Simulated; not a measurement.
EuZn₂Si₂: single-point calculation

System: EuZn₂Si₂ (I4/mmm, 5 atoms in the cell).
Method: DFT PBEsol, scalar-relativistic, plane waves, PAW, spin-polarised.

The structure derives from a Materials Project entry. Figures and captions count atoms from 1; the log counts them from 0 in places.

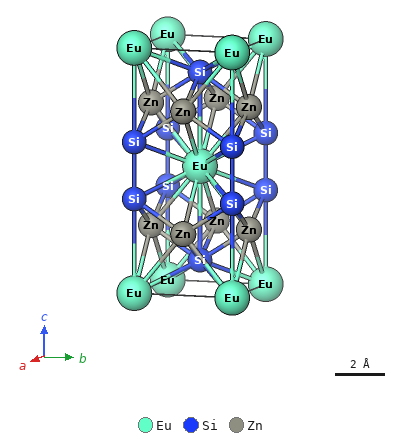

**Figure 1.** The input geometry (ball-and-stick view of the cell 2 times as large as that of the calculation, set on its symmetry axes, seen slightly off an axis). An atom can appear more than once, as a periodic image.

Input:
```yaml
crystal:
  lattice:
    - [-2.12749426, 2.12749426, 5.08981236]
    - [2.12749426, -2.12749426, 5.08981236]
    - [2.12749426, 2.12749426, -5.08981236]
  atoms:
    - { symbol: Eu, position: [0.0, 0.0, 0.0], spin: 7.0 }
    - { symbol: Si, position: [0.61649902, 0.61649902, 0.0] }
    - { symbol: Si, position: [0.38350098, 0.38350098, 0.0] }
    - { symbol: Zn, position: [0.25, 0.75, 0.5] }
    - { symbol: Zn, position: [0.75, 0.25, 0.5] }
basis:
  ecutwfc: 420
kpoints:
  mp_grid: { grid: [6, 6, 6] }
hamiltonian:
  xc: pbesol
scf:
  occupations: { method: gaussian, width: 0.1 }
  lower_state_search: "off"
output:
  forces: true
  stress: true
  eigenvalues: true
  populations: true
  hubbard: { sites: [{ species: Eu, l: f }] }
magnetization:
  spin_polarized: true
```

Launched with:
```bash
dft run input.yaml --threads 8 --pin off --max-ram 14336MiB --backend cpu --events-out ev --progress --plain --runs-dir out
```

What the program printed:
```
Eu: projections on atomic orbitals take those of the free atom [Kr 4d10] 4f7 5s2 5p6 5d0 6s2, of charge +0.00 (hamiltonian.pseudopotentials.projection_atoms); the dataset's partial waves leave at most 1.0e-3 of an orbital's norm unspanned inside its sphere
Engine: dft, x86_64-unknown-linux-gnu
Pseudopotentials: kind: paw
Pseudopotential: Eu, paw, valence charge 17, recommended cutoff 420 eV (normal), Eu.paw
Pseudopotential: Si, paw, valence charge 4, recommended cutoff 420 eV (normal), Si.paw
Pseudopotential: Zn, paw, valence charge 12, recommended cutoff 420 eV (normal), Zn.paw
Functional definition: PBEsol
  exchange = pbesol_x
  correlation = pbesol_c
Crystal: 5 atoms, lattice volume = 92.151 Å³
Basis set: ecut = 420 eV, 1761 PW (Γ), exchange–correlation on 80×80×80 points (8 copies of the dense FFT grid, shifted against one another)
Bands: 34, of which v1, the nominal top of the filled ones, is band 25 counted from 1 (24 counted from 0)
Symmetry: 16 space group operations
Space group: I4/mmm (ITA 139), of the structure as read, at distance tolerance 4.5e-5 Å
Magnetic group: BNS 139.531 (UNI 1191), of the structure as read, at distance tolerance 4.5e-5 Å
k-points: 30 of 216
Non-local potential: Eu, projectors of the file, l = 0: 3, l = 1: 2, l = 2: 2, l = 3: 3
Non-local potential: Si, projectors of the file, l = 0: 2, l = 1: 2, l = 2: 2
Non-local potential: Zn, projectors of the file, l = 0: 2, l = 1: 2, l = 2: 3, l = 3: 1
PAW form: soft (Blöchl's): semilocal exchange-correlation on the pseudo side does not see the compensation charge
PAW frozen core: Eu, regenerated for the run's functional, and the local potential with it (the file was generated under x = pbe(κ = 0.804, μ = 0.2195149727645171), c = pbe(β = 0.06672455060314922))
PAW frozen core: Si, regenerated for the run's functional, and the local potential with it (the file was generated under x = pbe(κ = 0.804, μ = 0.2195149727645171), c = pbe(β = 0.06672455060314922))
PAW frozen core: Zn, regenerated for the run's functional, and the local potential with it (the file was generated under x = pbe(κ = 0.804, μ = 0.2195149727645171), c = pbe(β = 0.06672455060314922))
PAW one-centre angular grid: Eu, 590 points (default); XC on 64 Gauss nodes
PAW one-centre angular grid: Si, 110 points (default); XC on 64 Gauss nodes
PAW one-centre angular grid: Zn, 590 points (default); XC on 64 Gauss nodes
Initial density: superposition of atomic densities (chi_scale 0.1, normalization cell)
Starting moments: Σ|m| = 7 μB on 1 of 5 sites
Initial wavefunctions: pseudopotential atomic-orbital guess
Functional: x = pbesol(κ = 0.804, μ = 0.12345679012345678), c = pbesol(β = 0.046)
SCF iter   1: F=—  HF=-16470.623393 eV  |F-HF|=—  |Δ(HF+E_count)|=         —  Δρ=2.12e-1 (↑2.12e-1 ↓1.59e-1)  dr2=8.29e0  dr2_m=2.82e1  M=7.158 μB ∫|m|=7.453 μB  β_m=1.00  ethr=3.10e-3  ⟨swp⟩=6.6  Hψ=9462  notcnv=0
preconditioner: auto → Kerker (q_TF=auto, 2.456 Å⁻¹)  [metal: Δε(μ)=0.036 eV  Ē_g=8.531 eV  σ=0.100 eV  W_gap=0.20  n_scr=30 (ndim 8)  ℏωp=26.5 eV  f_vac=0.000  D(μ)=1.28/eV (n_scr^D=2)]
spin=Collinear: Kerker preconditioning applied to the charge; magnetization (m = ρ↑ − ρ↓) channel mixes plain (no charge-response kernel on spin).
SCF iter   2: F=—  HF=-16463.729742 eV  |F-HF|=—  |Δ(HF+E_count)|=    6.89e0  Δρ=2.55e-2 (↑2.55e-2 ↓2.17e-2)  dr2=1.40e0  dr2_m=3.21e-1  M=6.979 μB ∫|m|=7.191 μB  β_m=1.00  ethr=3.10e-3  ⟨swp⟩=3.2  Hψ=5586  notcnv=0  defer=89
SCF iter   3: F=—  HF=-16466.232493 eV  |F-HF|=—  |Δ(HF+E_count)|=    2.50e0  Δρ=1.26e-2 (↑1.26e-2 ↓9.09e-3)  dr2=7.84e-1  dr2_m=1.20e-2  M=6.986 μB ∫|m|=7.166 μB  β_m=1.00  ethr=2.86e-3  ⟨swp⟩=2.1  Hψ=3613  notcnv=0  defer=94
SCF iter   4: F=—  HF=-16468.776618 eV  |F-HF|=—  |Δ(HF+E_count)|=    2.54e0  Δρ=3.46e-2 (↑3.46e-2 ↓4.00e-3)  dr2=9.03e-1  dr2_m=2.86e-1  M=6.731 μB ∫|m|=6.868 μB  β_m=0.30  ethr=1.60e-3  ⟨swp⟩=3.5  Hψ=4959  notcnv=0  defer=130
SCF iter   5: F=—  HF=-16470.081469 eV  |F-HF|=—  |Δ(HF+E_count)|=    1.30e0  Δρ=3.40e-3 (↑3.23e-3 ↓3.40e-3)  dr2=1.52e-2  dr2_m=2.36e-3  M=6.918 μB ∫|m|=7.068 μB  β_m=1.00  ethr=1.60e-3  ⟨swp⟩=2.4  Hψ=3651  notcnv=0  defer=128
SCF iter   6: F=—  HF=-16470.746772 eV  |F-HF|=—  |Δ(HF+E_count)|=   6.65e-1  Δρ=4.96e-3 (↑4.96e-3 ↓2.57e-3)  dr2=3.53e-2  dr2_m=3.00e-3  M=6.961 μB ∫|m|=7.109 μB  β_m=1.00  ethr=3.11e-5  ⟨swp⟩=2.0  Hψ=3597  notcnv=0  defer=128
SCF iter   7: F=—  HF=-16471.103660 eV  |F-HF|=—  |Δ(HF+E_count)|=   3.57e-1  Δρ=1.36e-3 (↑1.36e-3 ↓1.36e-3)  dr2=2.93e-3  dr2_m=6.66e-4  M=6.935 μB ∫|m|=7.080 μB  β_m=1.00  ethr=3.11e-5  ⟨swp⟩=2.4  Hψ=3783  notcnv=0  defer=128
SCF iter   8: F=—  HF=-16471.238151 eV  |F-HF|=—  |Δ(HF+E_count)|=   1.34e-1  Δρ=2.08e-3 (↑2.08e-3 ↓7.37e-4)  dr2=5.12e-3  dr2_m=5.97e-4  M=6.943 μB ∫|m|=7.088 μB  β_m=1.00  ethr=5.97e-6  ⟨swp⟩=2.3  Hψ=3929  notcnv=0  defer=128
SCF iter   9: F=—  HF=-16471.295995 eV  |F-HF|=—  |Δ(HF+E_count)|=   5.78e-2  Δρ=1.65e-3 (↑1.65e-3 ↓4.65e-4)  dr2=1.54e-3  dr2_m=8.01e-4  M=6.924 μB ∫|m|=7.069 μB  β_m=0.30  ethr=5.97e-6  ⟨swp⟩=2.3  Hψ=3763  notcnv=0  defer=130
SCF iter  10: F=—  HF=-16471.322686 eV  |F-HF|=—  |Δ(HF+E_count)|=   2.67e-2  Δρ=7.53e-4 (↑7.53e-4 ↓4.06e-4)  dr2=9.75e-4  dr2_m=9.05e-5  M=6.938 μB ∫|m|=7.083 μB  β_m=1.00  ethr=3.14e-6  ⟨swp⟩=2.0  Hψ=3030  notcnv=0  defer=130
SCF iter  11: F=—  HF=-16471.337025 eV  |F-HF|=—  |Δ(HF+E_count)|=   1.43e-2  Δρ=1.50e-3 (↑1.50e-3 ↓1.55e-4)  dr2=1.65e-3  dr2_m=5.61e-4  M=6.925 μB ∫|m|=7.069 μB  β_m=0.30  ethr=1.99e-6  ⟨swp⟩=2.2  Hψ=3689  notcnv=0  defer=130
SCF iter  12: F=—  HF=-16471.343439 eV  |F-HF|=—  |Δ(HF+E_count)|=   6.41e-3  Δρ=5.29e-4 (↑5.29e-4 ↓9.82e-5)  dr2=2.08e-4  dr2_m=7.05e-5  M=6.930 μB ∫|m|=7.075 μB  β_m=0.30  ethr=1.99e-6  ⟨swp⟩=2.0  Hψ=2871  notcnv=0  defer=130
SCF iter  13: F=—  HF=-16471.346764 eV  |F-HF|=—  |Δ(HF+E_count)|=   3.33e-3  Δρ=2.02e-4 (↑2.02e-4 ↓9.98e-5)  dr2=1.71e-5  dr2_m=1.70e-5  M=6.932 μB ∫|m|=7.077 μB  β_m=1.00  ethr=4.24e-7  ⟨swp⟩=2.0  Hψ=2860  notcnv=0  defer=130
SCF iter  14: F=—  HF=-16471.348548 eV  |F-HF|=—  |Δ(HF+E_count)|=   1.78e-3  Δρ=6.89e-5 (↑6.89e-5 ↓2.81e-5)  dr2=3.84e-6  dr2_m=1.44e-6  M=6.933 μB ∫|m|=7.077 μB  β_m=0.30  ethr=3.48e-8  ⟨swp⟩=2.0  Hψ=3335  notcnv=0  defer=130
Mixer restart at iter 14: flushing history
spin-set hold released at iteration 14 (settled: charge residual and site-moment steps within their bounds): the magnetisation degrees of freedom join the quasi-Newton model from the next iteration; the mixer history was flushed
SCF iter  15: F=—  HF=-16471.349367 eV  |F-HF|=—  |Δ(HF+E_count)|=   8.18e-4  Δρ=1.07e-4 (↑1.07e-4 ↓4.30e-5)  dr2=1.38e-5  dr2_m=2.32e-6  M=6.934 μB ∫|m|=7.078 μB  β_m=0.65  ethr=7.85e-9  ⟨swp⟩=2.2  Hψ=3415  notcnv=0  defer=130
SCF iter  16: F=—  HF=-16471.350619 eV  |F-HF|=—  |Δ(HF+E_count)|=   1.25e-3  Δρ=2.17e-3 (↑2.17e-3 ↓1.00e-4)  dr2=4.08e-3  dr2_m=1.02e-3  M=6.920 μB ∫|m|=7.064 μB  β_m=0.39  ethr=7.85e-9  ⟨swp⟩=3.1  Hψ=5202  notcnv=0  defer=130  recentre
SCF iter  17: F=—  HF=-16471.350196 eV  |F-HF|=—  |Δ(HF+E_count)|=   4.23e-4  Δρ=1.15e-4 (↑1.15e-4 ↓5.20e-5)  dr2=3.88e-6  dr2_m=5.78e-6  M=6.933 μB ∫|m|=7.077 μB  β_m=0.70  ethr=7.85e-9  ⟨swp⟩=3.1  Hψ=5124  notcnv=0  defer=130
SCF iter  18: F=—  HF=-16471.350195 eV  |F-HF|=—  |Δ(HF+E_count)|=   9.78e-7  Δρ=1.19e-4 (↑1.19e-4 ↓1.78e-5)  dr2=9.61e-6  dr2_m=3.84e-6  M=6.933 μB ∫|m|=7.077 μB  β_m=0.70  ethr=7.85e-9  ⟨swp⟩=1.4  Hψ=2255  notcnv=0  defer=130
iter 19 met the thresholds in force, and the SCF goes on: an eigenvalue changes by 1.09 meV, over its tolerance of 0.50 meV (output.eigenvalues, Limitations)
SCF iter  19: F=-16471.350194 eV  HF=-16471.350194 eV  |F-HF|=3.41e-8  |Δ(HF+E_count)|=   7.73e-7  Δρ=4.86e-6 (↑4.86e-6 ↓1.38e-6)  dr2=2.96e-8  dr2_m=4.42e-9  M=6.933 μB ∫|m|=7.078 μB  β_m=0.60  ethr=2.04e-10  ⟨swp⟩=11.4  Hψ=11601  notcnv=0
SCF iter  20: F=-16471.350194 eV  HF=-16471.350194 eV  |F-HF|=2.19e-9  |Δ(HF+E_count)|=   2.62e-9  Δρ=1.07e-6 (↑1.07e-6 ↓8.84e-7)  dr2=1.62e-9  dr2_m=2.50e-10  M=6.933 μB ∫|m|=7.078 μB  ethr=6.04e-11  ⟨swp⟩=2.3  Hψ=6445  notcnv=0
SCF 1 converged in 20 iterations: F = -16471.350194 eV  dr2 = 1.62e-9
  greatest PAW one-centre occupation: 1.000 electrons in one spin orbital (limit 2), on the Eu atom at site 0 (counted from 0), in its partial waves of l = 0
```

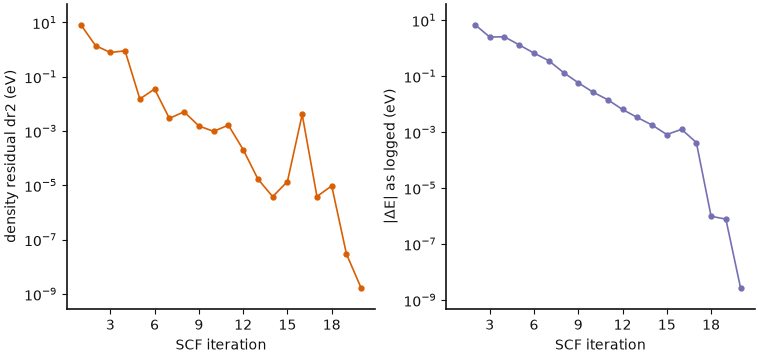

**Figure 2.** Convergence of the self-consistent field: density residual dr2 and size of the energy change against the SCF iteration. The residual falls unevenly and jumps up by a factor of two or more 4 times on the way down.

```
SCF converged after 20 iterations
an eigenvalue changed by more than its tolerance at an iteration that met the thresholds in force, so the SCF went on 1 time: the last check found none over its tolerance
Magnetization: 6.9334 μB (27.9667 up, 21.0333 down)
Absolute magnetization: 7.0827 μB (∫|ρ↑−ρ↓|, with the PAW one-centre terms)
Spin contamination: 0.0678 ħ² per cell (⟨S²⟩ above its minimum at these occupations)
Per-site moments (μB) at R_I (Å): [(6.744419340826619, 1.3340317048554635), (-0.016621831404613697, 0.9783809506744139), (-0.01662183140461398, 0.9783809506744139), (-0.0015375467878736603, 1.0413550293961138), (-0.0015375467878735506, 1.0413550293961138)]
Free energy (F): -16471.350194 eV
Harris-Foulkes:  -16471.350194 eV  (|F-HF|=2.19e-9)
Internal energy: -16471.342565 eV  (E = F + TS)
E sigma→0 (E₀):  -16471.346379 eV
Entropy (-TS):   -0.007630 eV (-1.526 meV/atom)
Fermi energy:    11.212759 eV
--- Per-component energies (eV) ---
  E_band       = 128.098807
  E_kinetic    = 699.685856
  E_local      = -5474.662864  (includes V_loc(G=0)·N_el)
  E_nonlocal   = 1741.289211
  E_hartree    = 2285.386841
  E_xc         = -561.753385
  E_vxc        = -407.634227  (∫ρ·V_xc dr)
  E_paw        = -10854.614345  (= ΣΔE_a)
  E_vpaw       = -1001.349034  (= ΣTr[D̂ρ^β])
  E_aug_tail   = -0.000642  (compensation charges beyond the density's cutoff)
  E_ewald      = -4308.917900
  E_core_change = 2.244662  (= ΣΔE_core)
  E_smearing   = -0.007630  (= −TS)
  E_closure    = -0.000000  (closes the sum)
  Σ components = -16471.350194   (vs F -16471.350194, Δ=0.00e0)
--- Forces (eV/Å), atoms counted from 1 ---
  atom   1  Eu    -0.00000000     0.00000000     0.00000000
  atom   2  Si    -0.00000000    -0.00000000     0.01418157
  atom   3  Si     0.00000000    -0.00000000    -0.01418157
  atom   4  Zn     0.00000000     0.00000000     0.00000000
  atom   5  Zn     0.00000000     0.00000000     0.00000000
  max |Σ_I F_I| component: 2.08e-17 eV/Å
--- Stress (GPa, compression-positive) ---
       -4.042816       0.000000       0.000000
        0.000000      -4.042816       0.000000
        0.000000       0.000000      -2.528629
  P = ⅓ Tr σ = -3.5381 GPa (-35.381 kbar)
--- Band table (eV; the first three rows and the last of 60) ---
  k-point 0 ↑: bands = ["-30.1539", "-8.9824", "-8.8827", "-8.8827", "-0.1025", "2.4690", "3.0732", "3.0952", "3.2152", "3.2152", "3.5178", "3.5178", "3.6006", "3.6127", "3.8337", "5.4731", "5.5169", "8.4494", "8.4494", "10.0712", "10.0712", "10.1332", "10.1713", "10.7365", "10.7723", "10.7723", "10.7995", "11.2881", "11.2881", "11.3820", "12.6895", "13.5843", "13.6920", "14.9653"]
  k-point 1 ↑: bands = ["-30.1521", "-8.9751", "-8.9203", "-8.9106", "0.3235", "2.5401", "3.0818", "3.2111", "3.2327", "3.2893", "3.4059", "3.5220", "3.5596", "3.5682", "3.6903", "5.3261", "5.5769", "7.1268", "8.5904", "8.9552", "8.9924", "10.6238", "10.6933", "10.7431", "10.7602", "10.7660", "10.7944", "10.8296", "12.6631", "12.9271", "13.0897", "13.8172", "14.5608", "14.6823"]
  k-point 2 ↑: bands = ["-30.1483", "-8.9781", "-8.9660", "-8.9618", "1.1724", "2.6739", "3.0404", "3.2694", "3.3119", "3.3499", "3.4069", "3.5002", "3.5021", "3.5474", "3.5691", "5.0016", "5.4080", "6.0914", "8.1416", "8.3091", "8.6645", "10.6467", "10.6953", "10.7037", "10.7341", "10.7495", "10.7638", "10.7907", "12.1422", "13.1282", "13.5542", "14.8609", "14.8832", "14.9842"]
  k-point 29 ↓: bands = ["-27.1373", "-6.7939", "-6.6362", "-6.6362", "1.2356", "1.2418", "3.0967", "3.1549", "3.1976", "3.1976", "3.4414", "3.5092", "3.5092", "3.5718", "3.6134", "3.8321", "8.4199", "8.4199", "9.3661", "9.9058", "11.3592", "12.1502", "12.1502", "12.3770", "13.8368", "13.9417", "13.9417", "14.4301", "15.0426", "15.1545", "15.1677", "15.4503", "15.4503", "15.4906"]
--- Löwdin populations: 5 sites ---
  site symbol       q [e]    m [muB]
     0     Eu     17.4518     7.0143
     1     Si      4.7853    -0.0467
     2     Si      4.7853    -0.0467
     3     Zn     10.7247    -0.0054
     4     Zn     10.7247    -0.0054
  spilling = 0.010777 (of n_electrons = 49.000000)
--- Occupation matrices: 1 shell (Löwdin-built; ε = 2.00e-2, provisional) ---
  Eu0 f_4F: site group D4h (4/mmm)
  Eu0 f_4F up     Tr n = 6.7944  λ = 0.935 0.964 0.964 0.981 0.982 0.982 0.985  [xyz 1.00 B1u(1.00) | 6× z3 0.17 Eu(0.67)]
  Eu0 f_4F dn     Tr n = 0.0414  λ = 0.003 0.003 0.005 0.006 0.006 0.007 0.010  [7× z3 0.14 Eu(0.57)]
  Tr n, λ and their labels are of the run-group-symmetrised matrices; stabiliser: 16 of 32 elements of G0×{1,Θ} (closed), max defect 2.6e-15 at τ = 4.2e-3
```

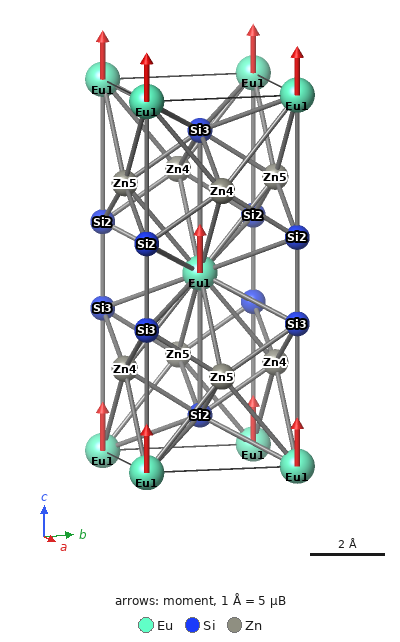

**Figure 3.** Magnetic moments of the sites as red arrows (ball-and-stick view of the cell 2 times as large as that of the calculation, set on its symmetry axes, seen slightly off an axis; atoms are numbered from 1 in the order of the input); small moments hardly show. The run is collinear, so the axis drawn is arbitrary. Site moments: Eu1 (6.74 μB). They are counted near the atoms and needn't add up to the moment of the cell.

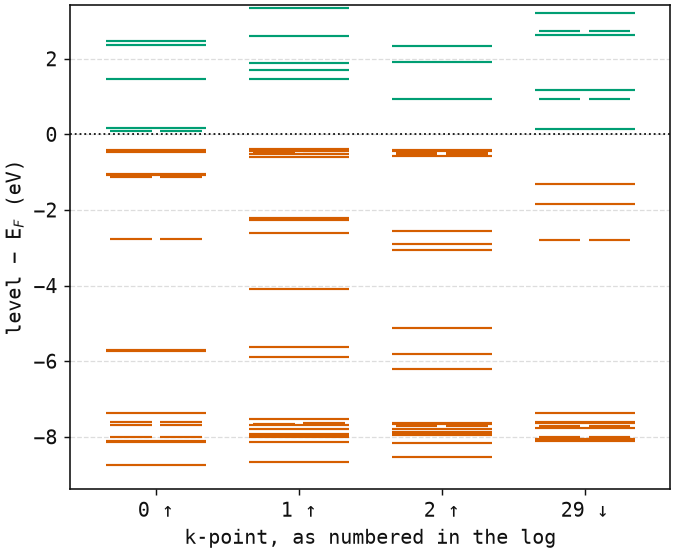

**Figure 4.** Kohn–Sham levels near the Fermi level (dotted) at the few k-points that the log prints; levels within 0.02 eV of each other stand side by side. The system is metallic on the full mesh.

Summary:

```tsv
quantity	value
outcome	converged
space group (tolerance 0.01 Å)	I4/mmm (139)
electrons treated	49
free energy	−16471.3502 eV
Fermi energy	11.213 eV
gap on the k-point mesh	none (metallic)
net moment of the cell	6.93 μB
integrated absolute moment	7.08 μB
pressure	−3.54 GPa
largest force (length of the vector)	0.014 eV/Å
hardware	8 threads of Intel Xeon @ 2.50GHz (Skylake/Cascade Lake), 32 GiB of memory available, shared host
wall time	5.9 s (CPU time 37 s)
peak memory	0.73 GiB
```

Remarks:

The electronic state found may not be the lowest one.
